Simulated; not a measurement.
# Atoms in ThGa₂

ThGa₂, tetragonal, space group I4₁/amd (No. 141), a = 4.270 Å and c = 14.758 Å. Cell and atoms were relaxed with PBE.

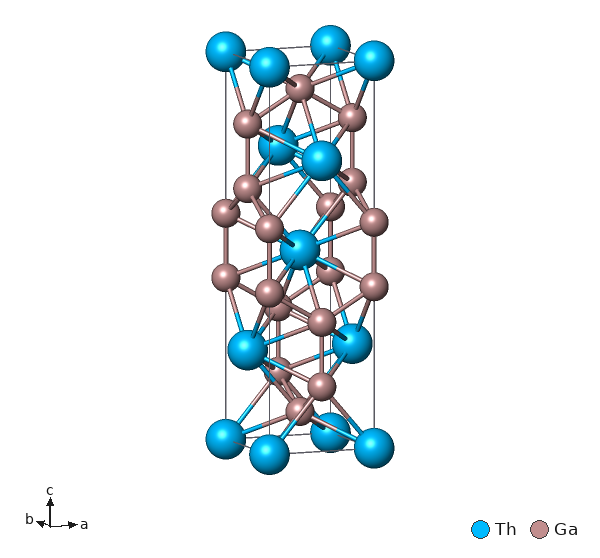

An atom on a face belongs half to this cell, one on an edge a quarter and one at a corner an eighth, since the neighbouring cells share it. That gives:

| element | place | drawn | share of each | atoms |
| --- | --- | --- | --- | --- |
| Th | at a corner | 8 | 1/8 | 1 |
| Th | on a face | 4 | 1/2 | 2 |
| Th | inside | 1 | 1 | 1 |
| Ga | on an edge | 8 | 1/4 | 2 |
| Ga | on a face | 8 | 1/2 | 4 |
| Ga | inside | 2 | 1 | 2 |

So the cell holds 4 Th and 8 Ga, which is four formula units of ThGa₂.

Its volume is 269.10 Å³ and the atoms in it weigh 1485.93 u, so the density is 1485.93 × 1.6605 / 269.10 = 9.17 g/cm³.

The run (cell relaxation, PBE, ThGa2, 6 atoms, k-mesh 11×11×11, cutoff 420 eV) took 77 s on 2 threads of Intel Xeon Platinum 8375C at 2.90GHz (Ice Lake), shared host.
